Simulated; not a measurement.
# La seen along its three axes

La (space group P6̄2c, No. 190), with a = 6.352 Å and c = 11.698 Å. This is the relaxed structure, by PBEsol.

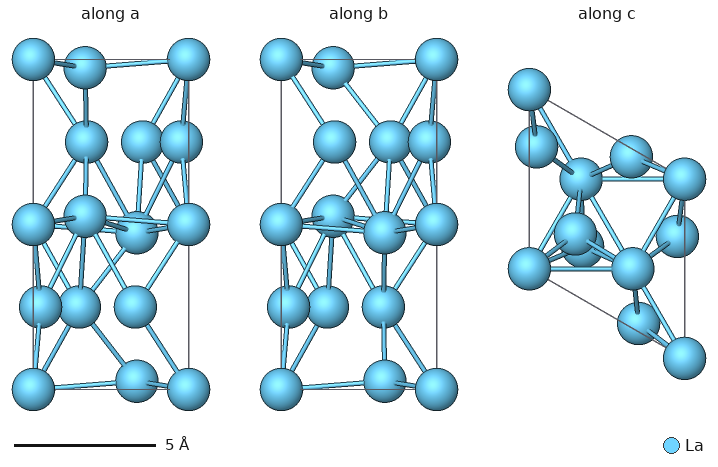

Down c the outline of the cell is a rhombus with angles of 60° and 120°, 6.35 Å on a side. The other two views show the cell's height c = 11.70 Å.

Atoms that lie behind one another merge in such a view: the 22 balls drawn show at 16 places down a, 16 places down b and 12 places down c.

The run says nothing on whether this crystal structure is the stable one.

The underlying crystal structure is not the ambient form of La, or its cell was measured under non-ambient conditions.

The run (cell relaxation, PBEsol, La, 12 atoms, k-mesh 9×9×4, cutoff 420 eV) took 9.2 min on 4 threads of Arm Neoverse V2, shared host.
